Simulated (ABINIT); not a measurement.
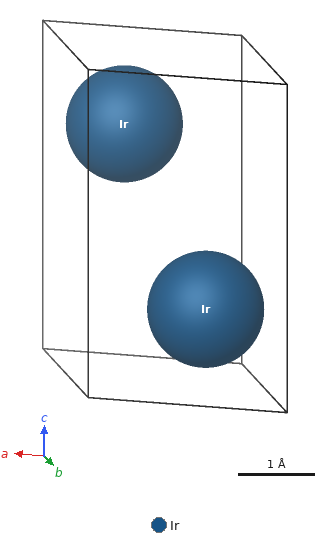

Fig. 1: The input geometry (spheres-only view of the cell of the calculation, seen at an oblique angle).

Phonon calculation of Ir (part 1 of 2)

- system: Ir (2 atoms in the cell)
- method: Kohn-Sham DFT of a periodic cell, LDA, JTH PAW LDA v2.0, no spin polarisation (ABINIT 10.8.3)

The structure derives from a Materials Project entry.

### The input
```
ndtset 2

pp_dirpath "./"
pseudos "Ir.LDA_PW-JTH.xml"

acell 3*1.0 Angstrom
rprim
     2.7513778946     0.0000000000     0.0000000000
    -1.3756889473     2.3827631521     0.0000000000
     0.0000000000     0.0000000000     4.4622900000
ntypat 1
znucl 77
natom 2
typat 1 1
xred
            1/3            2/3            1/4
            2/3            1/3            3/4

ecut 12.0
pawecutdg 24.0

ngkpt 12 12 8
nshiftk 1
shiftk 0.0 0.0 0.0

ixc 7

nband 23
occopt 3
tsmear 0.00734986

nstep 80

prteig 0
prtebands 0
prtwf 0
prtden 0
prtpot 0

kptopt1 1
tolvrs1 1.0e-11
prtwf1 1
tolwfr1 1.0e-14
nbdbuf1 4
nline1 6

rfphon2 1
rfatpol2 1 2
rfdir2 1 1 1
getwfk2 1
kptopt2 2
nqpt2 1
qpt2 0.0 0.0 0.0
tolvrs2 1.0e-9
```

### File mrgddb.in
```
merged_DDB
Ir
2
runo_DS1_DDB
runo_DS2_DDB
```

### File anaddb.abi
```
ddb_filepath "merged_DDB"
output_file "anaddb.abo"
outdata_prefix "ana"
asr 1
chneut 0
dipdip 0
dieflag 0
enunit 0
eivec 1
nph1l 1
qph1l 0.0 0.0 0.0 1.0
```

Machine: 1 thread of Intel Xeon @ 2.50GHz (Skylake/Cascade Lake), 189 GiB of memory available, shared host.

Launched with:
```bash
abinit run.abi > log 2>&1
mrgddb < mrgddb.in > mrgddb.log 2>&1
anaddb anaddb.abi > anaddb.log 2>&1
```

### What the program printed
```
.Version 10.8.3 of ABINIT
 DATASET    1 : space group P6_3/m m c (#194); Bravais hP (primitive hexag.)
================================================================================
 Values of the parameters that define the memory need for DATASET  1.
     intxc =       0    ionmov =       0      iscf =      17    lmnmax =      18
     lnmax =       6     mgfft =      30  mpssoang =       3    mqgrid =    3001
     natom =       2  nloc_mem =       2    nspden =       1   nspinor =       1
    nsppol =       1      nsym =      24    n1xccc =       1    ntypat =       1
    occopt =       3   xclevel =       1
       mpw =         401          nfft =        9720          nkpt =          95
 PAW method is used; the additional fine FFT grid is defined by:
   mgfftf=        40    nfftf =     23040
================================================================================
================================================================================

 DATASET    2 : space group P6_3/m m c (#194); Bravais hP (primitive hexag.)
================================================================================
 Values of the parameters that define the memory need for DATASET  2 (RF).
     intxc =       0      iscf =       7    lmnmax =      18     lnmax =       6
     mgfft =      30  mpssoang =       3    mqgrid =    3001     natom =       2
  nloc_mem =       2    nspden =       1   nspinor =       1    nsppol =       1
      nsym =      24    n1xccc =       1    ntypat =       1    occopt =       3
   xclevel =       1
      nfft =        9720          nkpt =         580
================================================================================
================================================================================

--------------------------------------------------------------------------------
------------- Echo of variables that govern the present computation ------------
--------------------------------------------------------------------------------
 -outvars: echo values of preprocessed input variables --------
            acell      1.8897261259E+00  1.8897261259E+00  1.8897261259E+00 Bohr
              amu      1.92220000E+02
             ecut      1.20000000E+01 Hartree
           getwfk1          0
           getwfk2          1
             iscf1         17
             iscf2          7
                       outvar_i_n : Printing only first  50 k-points.
              ixc           7
           jdtset        1    2
                       outvar_i_n : Printing only first  50 k-points.
           kptopt1          1
           kptopt2          2
         kptrlatt       12    0    0      0   12    0      0    0    8
          kptrlen      6.23922083E+01
            natom           2
            nband1         23
            nband2         23
           nbdbuf1          4
           nbdbuf2          2
           ndtset           2
            ngfft          18      18      30
          ngfftdg          24      24      40
             nkpt1         95
             nkpt2        580
            nline1          6
            nline2          4
             nqpt1          0
             nqpt2          1
            nstep          80
             nsym          24
           ntypat           1
                       prtocc : prtvol=0, do not print more k-points.
                       prtocc : prtvol=0, do not print more k-points.
           occopt           3
        optdriver1          0
        optdriver2          1
        pawecutdg      2.40000000E+01 Hartree
           prtden           0
        prtebands           0
           prteig           0
            prtwf1          1
            prtwf2          0
           rfphon1          0
           rfphon2          1
            rprim      2.7513778946E+00  0.0000000000E+00  0.0000000000E+00
                      -1.3756889473E+00  2.3827631521E+00  0.0000000000E+00
                       0.0000000000E+00  0.0000000000E+00  4.4622900000E+00
          spgroup         194
           tolvrs1     1.00000000E-11
           tolvrs2     1.00000000E-09
           tolwfr1     1.00000000E-14
           tolwfr2     0.00000000E+00
           tsmear      7.34986000E-03 Hartree
            typat      1  1
           useylm           1
                       outvars : Printing only first  50 k-points.
           xangst     -5.0910718134E-17  1.5885087681E+00  1.1155725000E+00
                       1.3756889473E+00  7.9425438403E-01  3.3467175000E+00
            xcart     -9.6207314146E-17  3.0018465202E+00  2.1081264986E+00
                       2.5996753448E+00  1.5009232601E+00  6.3243794958E+00
             xred      3.3333333333E-01  6.6666666667E-01  2.5000000000E-01
                       6.6666666667E-01  3.3333333333E-01  7.5000000000E-01
            znucl       77.00000

================================================================================

 chkinp: Checking input parameters for consistency, jdtset=   1.

 chkinp: Checking input parameters for consistency, jdtset=   2.

================================================================================
== DATASET  1 ==================================================================

--- !DatasetInfo
iteration_state: {dtset: 1, }
dimensions: {natom: 2, nkpt: 95, mband: 23, nsppol: 1, nspinor: 1, nspden: 1, mpw: 401, }
cutoff_energies: {ecut:  12.0, pawecutdg:  24.0, }
electrons: {nelect:   3.00000000E+01, charge:   0.00000000E+00, occopt:   3.00000000E+00, tsmear:   7.34986000E-03, }
meta: {optdriver: 0, ionmov: 0, optcell: 0, iscf: 17, paral_kgb: 0, }
...

 Exchange-correlation functional for the present dataset will be:
  LDA: Perdew-Wang 92 LSD fit to Ceperley-Alder data - ixc=7
  J.P.Perdew and Y.Wang, PRB 45, 13244 (1992)

 Real(R)+Recip(G) space primitive vectors, cartesian coordinates (Bohr,Bohr^-1):
 R(1)=  5.1993507  0.0000000  0.0000000  G(1)=  0.1923317  0.1110428  0.0000000
 R(2)= -2.5996753  4.5027698  0.0000000  G(2)=  0.0000000  0.2220855  0.0000000
 R(3)=  0.0000000  0.0000000  8.4325060  G(3)=  0.0000000  0.0000000  0.1185887
 Unit cell volume ucvol=  1.9741744E+02 bohr^3
 Angles (23,13,12)=  9.00000000E+01  9.00000000E+01  1.20000000E+02 degrees

 Coarse grid specifications (used for wave-functions):

 getcut: wavevector=  0.0000  0.0000  0.0000  ngfft=  18  18  30
         ecut(hartree)=     12.000   => boxcut(ratio)=   2.22464

 getcut : COMMENT -
  Note that boxcut > 2.2 ; recall that boxcut=Gcut(box)/Gcut(sphere) = 2
  is sufficient for exact treatment of convolution.
  Such a large boxcut is a waste : you could raise ecut
  e.g. ecut=   14.847048 Hartrees makes boxcut=2

 Fine grid specifications (used for densities):

 getcut: wavevector=  0.0000  0.0000  0.0000  ngfft=  24  24  40
         ecut(hartree)=     24.000   => boxcut(ratio)=   2.09311

--- Pseudopotential description ------------------------------------------------
- pspini: atom type   1  psp file is ./Ir.LDA_PW-JTH.xml
 Pseudopotential format is: paw10
 basis_size (lnmax)=  6 (lmn_size= 18), orbitals=   0   0   1   1   2   2
 Spheres core radius: rc_sph= 2.51065676
 Shapefunction is SIN type: shapef(r)=[sin(pi*r/rshp)/(pi*r/rshp)]**2
 Radius for shape functions =  2.20407242
 Compensation charge density is not taken into account in XC energy/potential

   2.05078211E+03                                ecore*ucvol(ha*bohr**3)
--------------------------------------------------------------------------------

================================================================================

--- !BeginCycle
iteration_state: {dtset: 1, }
solver: {iscf: 17, nstep: 80, nline: 6, wfoptalg: 10, }
tolerances: {tolwfr: 1.00E-14, tolvrs: 1.00E-11, }
...

     iter   Etot(hartree)      deltaE(h)  residm     nres2
 ETOT  1  -153.55020856725    -1.536E+02 2.693E+00 3.375E+00
 ETOT  2  -154.71386367691    -1.164E+00 1.832E-03 9.599E-01
 ETOT  3  -154.70827358221     5.590E-03 5.906E-03 1.630E-01
 ETOT  4  -154.70724525348     1.028E-03 8.824E-04 1.047E-02
 ETOT  5  -154.70733215740    -8.690E-05 2.582E-05 4.882E-04
 ETOT  6  -154.70733105338     1.104E-06 1.113E-06 5.371E-05
 ETOT  7  -154.70733140563    -3.523E-07 1.594E-07 5.969E-05
 ETOT  8  -154.70733093648     4.692E-07 1.079E-07 1.142E-06
 ETOT  9  -154.70733093789    -1.419E-09 1.424E-09 1.259E-08
 ETOT 10  -154.70733093806    -1.654E-10 1.247E-11 3.745E-09
 ETOT 11  -154.70733093806    -3.780E-12 3.914E-12 3.664E-11
 ETOT 12  -154.70733093806     1.563E-12 2.738E-13 7.514E-12
 ETOT 13  -154.70733093806    -1.705E-12 2.568E-14 6.509E-13
 ETOT 14  -154.70733093806     1.194E-12 9.921E-15 4.373E-14

 At SCF step   14  max residual=  9.92E-15 < tolwfr=  1.00E-14 AND nres2   =  4.37E-14 < tolvrs=  1.00E-11 =>converged.

 Cartesian components of stress tensor (hartree/bohr^3)
  sigma(1 1)=  6.08034744E-04  sigma(3 2)=  0.00000000E+00
  sigma(2 2)=  6.08034746E-04  sigma(3 1)=  0.00000000E+00
  sigma(3 3)=  6.41568578E-04  sigma(2 1)=  0.00000000E+00

--- !ResultsGS
iteration_state: {dtset: 1, }
comment   : Summary of ground state results
lattice_vectors:
- [  5.1993507,   0.0000000,   0.0000000, ]
- [ -2.5996753,   4.5027698,   0.0000000, ]
- [  0.0000000,   0.0000000,   8.4325060, ]
lattice_lengths: [   5.19935,    5.19935,    8.43251, ]
lattice_angles: [ 90.000,  90.000, 120.000, ] # degrees, (23, 13, 12)
lattice_volume:   1.9741744E+02
convergence: {deltae:  1.194E-12, res2:  4.373E-14, residm:  9.921E-15, diffor: null, }
etotal    :  -1.54707331E+02
entropy   :   0.00000000E+00
fermie    :   5.33435480E-01
cartesian_stress_tensor: # hartree/bohr^3
- [  6.08034744E-04,   0.00000000E+00,   0.00000000E+00, ]
- [  0.00000000E+00,   6.08034746E-04,   0.00000000E+00, ]
- [  0.00000000E+00,   0.00000000E+00,   6.41568578E-04, ]
pressure_GPa:  -1.8218E+01
xred      :
- [  3.3333E-01,   6.6667E-01,   2.5000E-01, Ir]
- [  6.6667E-01,   3.3333E-01,   7.5000E-01, Ir]
cartesian_forces: # hartree/bohr
- [  0.00000000E+00,   0.00000000E+00,  -0.00000000E+00, ]
- [  0.00000000E+00,   0.00000000E+00,  -0.00000000E+00, ]
force_length_stats: {min:   0.00000000E+00, max:   0.00000000E+00, mean:   0.00000000E+00, }
...

 Integrated electronic density in atomic spheres:
 ------------------------------------------------
 Atom  Sphere_radius  Integrated_density
    1        2.51066         13.56635053
    2        2.51066         13.56635053

================================================================================

 ----iterations are completed or convergence reached----

 Mean square residual over all n,k,spin=   27.528E-16; max=  99.211E-16
 reduced coordinates (array xred) for    2 atoms
       0.333333333333      0.666666666667      0.250000000000
       0.666666666667      0.333333333333      0.750000000000
 rms dE/dt=  3.4762E-28; max dE/dt=  5.3853E-28; dE/dt below (all hartree)
    1      -0.000000000000      0.000000000000      0.000000000000
    2      -0.000000000000      0.000000000000      0.000000000000

 cartesian coordinates (angstrom) at end:
    1     -0.00000000000000     1.58850876806667     1.11557250000000
    2      1.37568894730000     0.79425438403333     3.34671750000000

 cartesian forces (hartree/bohr) at end:
    1      0.00000000000000     0.00000000000000    -0.00000000000000
    2      0.00000000000000     0.00000000000000    -0.00000000000000
 frms,max,avg= 0.0000000E+00 0.0000000E+00   0.000E+00  0.000E+00  0.000E+00 h/b

 cartesian forces (eV/Angstrom) at end:
    1      0.00000000000000     0.00000000000000    -0.00000000000000
    2      0.00000000000000     0.00000000000000    -0.00000000000000
 frms,max,avg= 0.0000000E+00 0.0000000E+00   0.000E+00  0.000E+00  0.000E+00 e/A
 length scales=  1.889726125908  1.889726125908  1.889726125908 bohr
              =  1.000000000000  1.000000000000  1.000000000000 angstroms
 Fermi (or HOMO) energy (hartree) =   0.53344   Average Vxc (hartree)=  -0.48368
 Eigenvalues (hartree) for nkpt=  95  k points:
 kpt#   1, nband= 23, wtk=  0.00087, kpt=  0.0000  0.0000  0.0000 (reduced coord)
  -1.30757   -1.28479   -1.28479   -1.28138   -1.28099   -1.28099    0.13191    0.24481
   0.39594    0.39974    0.39974    0.42279    0.42279    0.45116    0.45116    0.50679
   0.54459    0.54459    0.77988    0.80128    0.81973    1.04282    1.11518
      occupation numbers for kpt#   1
   2.00000    2.00000    2.00000    2.00000    2.00000    2.00000    2.00000    2.00000
   2.00000    2.00000    2.00000    2.00000    2.00000    1.99997    1.99997    1.94809
   0.35955    0.35955    0.00000    0.00000    0.00000    0.00000    0.00000
 prteigrs : prtvol=0 or 1, do not print more k-points.

--- !EnergyTerms
iteration_state     : {dtset: 1, }
comment             : Components of total free energy in Hartree
kinetic             :  1.92727945227632E+01
hartree             :  1.69609696646829E+01
xc                  : -7.19693300577624E+00
Ewald energy        : -1.40609788523724E+02
psp_core            :  1.03880494571661E+01
local_psp           : -6.77509079322858E+01
PAW spherical_terms :  1.42399732031940E+01
internal            : -1.54695842613980E+02
'-kT*entropy'       : -1.14880357993707E-02
total_energy        : -1.54707330649780E+02
total_energy_eV     : -4.20980092939585E+03
...

--- !EnergyTermsDC
iteration_state     : {dtset: 1, }
comment             : '"Double-counting" decomposition of free energy'
band_energy         : -8.58748961982304E+00
Ewald energy        : -1.40609788523724E+02
psp_core            :  1.03880494571661E+01
xc_dc               : -1.53255202632182E+01
PAW spherical_terms : -5.61093952662969E-01
internal            : -1.54695842902263E+02
'-kT*entropy'       : -1.14880357993707E-02
total_energy_dc     : -1.54707330938062E+02
total_energy_dc_eV  : -4.20980093724041E+03
...
```
